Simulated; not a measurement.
# Which axis? Three views of HfSi

HfSi, orthorhombic, space group Pnma (No. 62), with a = 6.864 Å, b = 3.775 Å and c = 5.226 Å. Cell and atoms were relaxed with r²SCAN.

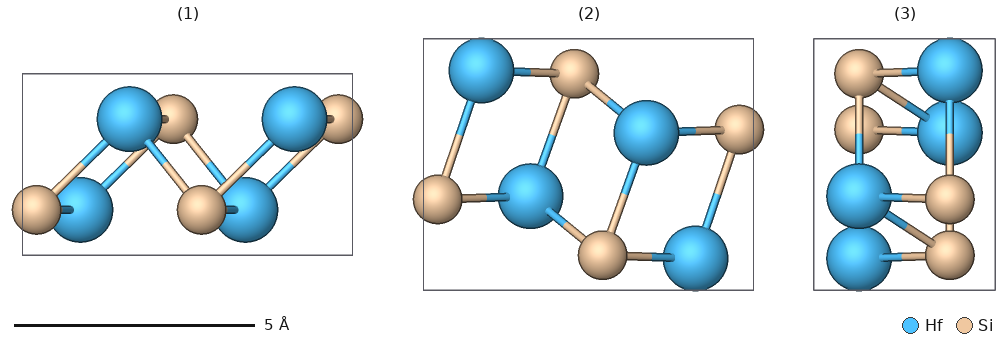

**Panel (1) looks down which axis?** Down c: its outline is spanned by a and b (6.86 by 3.77 Å), which the scale bar confirms.

**Panel (2) looks down which axis?** Down b: its outline is spanned by a and c (6.86 by 5.23 Å), which the scale bar confirms.

**Panel (3) looks down which axis?** Down a: its outline is spanned by b and c (3.77 by 5.23 Å), which the scale bar confirms.

The run says nothing on whether this crystal structure is the stable one.

Run time: 3.6 min on 4 threads of Arm Neoverse V1, shared host (cell relaxation, r2SCAN, HfSi, 8 atoms, k-mesh 6×10×8, cutoff 500 eV).
